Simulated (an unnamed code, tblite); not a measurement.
# The cluster Zn₄H₁₄Se₄: spin states and exact exchange

Is the singlet the ground state of the cluster Zn₄H₁₄Se₄? Other spin states are computed and compared level by level.

Program: unnamed code, Gaussian basis. Level of theory: as each input shows. These are calculated values, not measurements.

Plan: triplet, at the geometry of the singlet (GFN1-xTB, GFN2-xTB, PBE0-D4/def2-TZVP, PBE-D4/def2-TZVP); the singlet's energies come from earlier runs.

1 further run of the same task is left out (set aside as unsound or not needed).

## 1. The structure

The singlet was relaxed beforehand with r2SCAN-D4/def2-SVP.

22 atoms, charge 0, spin multiplicity 1.

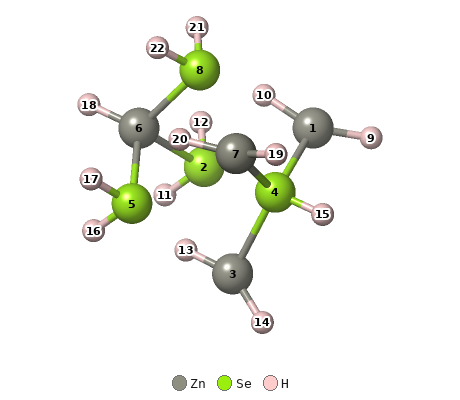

The geometry (zinc grey, selenium green, hydrogen pink); atoms are numbered from 1 in the order of the file.

## 2. Triplet at the fixed geometry, GFN1-xTB

Tight binding, by tblite at 300 K electronic temperature and without a spin-polarisation term:

```python
tblite.interface.Calculator('GFN1-xTB', numbers, positions, charge=0, uhf=2).singlepoint()
```

Energy -653.1249 eV.

## 3. Triplet at the fixed geometry, GFN2-xTB

Tight binding, by tblite at 300 K electronic temperature and without a spin-polarisation term:

```python
tblite.interface.Calculator('GFN2-xTB', numbers, positions, charge=0, uhf=2).singlepoint()
```

Energy -596.2248 eV.

## 4. Triplet at the fixed geometry, PBE0-D4/def2-TZVP

Input file in.yaml:

```yaml
crystal:
  periodic: [false, false, false]
  atoms:
    - {symbol: Zn, position_ang: [-2.533930, -0.287450, -1.617893]}
    - {symbol: Se, position_ang: [-1.100923, -1.974596, 0.914941]}
    - {symbol: Zn, position_ang: [1.507251, -2.066441, -1.626333]}
    - {symbol: Se, position_ang: [0.010718, 0.013807, -2.077880]}
    - {symbol: Se, position_ang: [2.268652, 0.030859, 0.926767]}
    - {symbol: Zn, position_ang: [0.005055, -0.005370, 2.156041]}
    - {symbol: Zn, position_ang: [1.017948, 2.367249, -1.597978]}
    - {symbol: Se, position_ang: [-1.158875, 1.941184, 0.932621]}
    - {symbol: H, position_ang: [-3.281834, -0.654221, -2.924444]}
    - {symbol: H, position_ang: [-2.615090, -0.005101, -0.053163]}
    - {symbol: H, position_ang: [-0.462535, -3.005032, 1.769132]}
    - {symbol: H, position_ang: [-2.304228, -1.952523, 1.782264]}
    - {symbol: H, position_ang: [1.328139, -2.259854, -0.056145]}
    - {symbol: H, position_ang: [2.157743, -2.564974, -2.941774]}
    - {symbol: H, position_ang: [0.008796, 0.021162, -3.544823]}
    - {symbol: H, position_ang: [2.845264, -1.026926, 1.792024]}
    - {symbol: H, position_ang: [2.834260, 1.094118, 1.793616]}
    - {symbol: H, position_ang: [0.001289, -0.013495, 3.710519]}
    - {symbol: H, position_ang: [1.071299, 3.206944, -2.899453]}
    - {symbol: H, position_ang: [1.309368, 2.282596, -0.035857]}
    - {symbol: H, position_ang: [-2.369283, 1.892785, 1.788641]}
    - {symbol: H, position_ang: [-0.539081, 2.965271, 1.809168]}
basis:
  gaussian: {orbitals: def2-TZVP, fitting: {mean_field: def2-universal-jkfit}}
magnetization: {spin_polarized: true, initial_magnetization: 2}
hamiltonian: {xc: pbe0, dispersion: d4}
scf: {omitted_lower_state_checks: [starts]}
output: {orbitals: {seedname: orbitals}}
```

Command:

```bash
dft run in.yaml --threads 2 --pin off --events-out ev --progress --plain --max-ram 32768MiB --backend cuda --devices 0, --max-vram 18GiB
```

Log:

```text
Functional definition: PBE0
  name "PBE0"
  cite "Adamo & Barone, J. Chem. Phys. 110, 6158 (1999) doi:10.1063/1.478522"
  cite "Perdew, Burke & Ernzerhof, Phys. Rev. Lett. 77, 3865 (1996) doi:10.1103/PhysRevLett.77.3865"
  parent pbe
  parameter a = 0.25
  parameter kappa = 0.804
  parameter beta = 0.06672455060314922
  exchange = (1 - a)*pbe_x(kappa = kappa, mu = beta*pi^2/3) + a*exact_x
  correlation = pbe_c(beta = beta)
these checks for a lower state are left out or cut short: starts
2372 factors; integrals over basis functions are off by at most 5.7e-1 eV
mean field evaluation 1: about -455235.6526 eV, gradient 5.1e1 eV
mean field evaluation 2: about -455219.8255 eV, gradient 1.0e2 eV
mean field evaluation 4: about -455240.4863 eV, gradient 1.2e1 eV
mean field evaluation 8: about -455241.5014 eV, gradient 5.1e-1 eV
mean field evaluation 16: about -455241.5082 eV, gradient 2.4e-1 eV
mean field -455241.61774998 eV, -16729.8208784603 hartree, gradient 9.6e-6 eV, S^2 2.009288; 0 other end points of the search recorded, 0 dependent functions left out
reference -455241.61781447 eV, -16729.8208808305 hartree; 136, 134 occupied and 332, 334 virtual orbitals, 2372 factors
Total energy: -455242.56954132 eV, -16729.8558561470 hartree
Checks for a lower state left out: starts
```

Run time: 10 s. Hardware: 1 × H100 (card shared with other runs) with 2 threads of AMD EPYC 7R13, shared host; peak host memory 1.1 GiB.

From the report: HOMO -2.59 eV, LUMO -6.14 eV (over both spins; with the spin held, an empty level of the minority spin lies below the top filled one); ⟨S²⟩ 2.009 (pure: 2.00).

## 5. Triplet at the fixed geometry, PBE-D4/def2-TZVP

start.molden holds the orbitals of an earlier run on this state, given as this run's starting guess.

Changes to in.yaml since step 4:

```diff
@@ -26,5 +26,5 @@
 basis:
-  gaussian: {orbitals: def2-TZVP, fitting: {mean_field: def2-universal-jkfit}}
+  gaussian: {orbitals: def2-TZVP, fitting: {mean_field: def2-universal-jkfit}, initial_orbitals: start.molden}
 magnetization: {spin_polarized: true, initial_magnetization: 2}
-hamiltonian: {xc: pbe0, dispersion: d4}
+hamiltonian: {xc: pbe, dispersion: d4}
 scf: {omitted_lower_state_checks: [starts]}
```

Same command.

Log:

```text
Functional definition: PBE
  name "PBE"
  cite "Perdew, Burke & Ernzerhof, Phys. Rev. Lett. 77, 3865 (1996) doi:10.1103/PhysRevLett.77.3865"
  parent pbe
  parameter kappa = 0.804
  parameter beta = 0.06672455060314922
  exchange = pbe_x(kappa = kappa, mu = beta*pi^2/3)
  correlation = pbe_c(beta = beta)
these checks for a lower state are left out or cut short: starts
2372 factors; integrals over basis functions are off by at most 5.7e-1 eV
mean field evaluation 1: about -455230.7995 eV, gradient 1.6e1 eV
mean field evaluation 2: about -455231.3544 eV, gradient 7.7e-1 eV
mean field evaluation 4: about -455231.4086 eV, gradient 3.8e-1 eV
mean field evaluation 8: about -455231.4399 eV, gradient 1.5e-1 eV
mean field evaluation 16: about -455231.4499 eV, gradient 7.6e-3 eV
mean field -455231.44989906 eV, -16729.4472168310 hartree, gradient 2.8e-6 eV, S^2 2.003299; 0 other end points of the search recorded, 0 dependent functions left out
reference -455231.44998717 eV, -16729.4472200692 hartree; 136, 134 occupied and 332, 334 virtual orbitals, 2372 factors
Total energy: -455232.51711875 eV, -16729.4864364312 hartree
Checks for a lower state left out: starts
```

Wall time 9 s (1 × H100 (card shared with other runs) with 2 threads of AMD EPYC 7R13, shared host); peak host memory 1.1 GiB.

HOMO -2.08 eV, LUMO -6.52 eV (over both spins; with the spin held, an empty level of the minority spin lies below the top filled one); ⟨S²⟩ 2.003 (pure: 2.00).

## 6. Triplet less singlet, vertical

The singlet's energies are those of its earlier runs, whose logs aren't repeated here.

```csv
level,"triplet less singlet, vertical (eV)",time
GFN1-xTB,+5.258,-
GFN2-xTB,+3.981,-
PBE-D4/def2-TZVP,+4.385,15 s
PBE0-D4/def2-TZVP,+4.942,17 s
```

Times add the two runs. Tight binding without a spin term can't rank spin states.

## 7. Summary of results

| quantity | value |
| --- | --- |
| triplet less singlet, vertical, functionals in def2-TZVP | +4.385 (PBE-D4) to +4.942 eV (PBE0-D4) |

All functionals put the triplet above the singlet, over a spread of 0.557 eV. The checks for a lower triplet were left out, so another state of that spin may lie lower. These are electronic energies, without zero-point motion, entropy or surroundings.
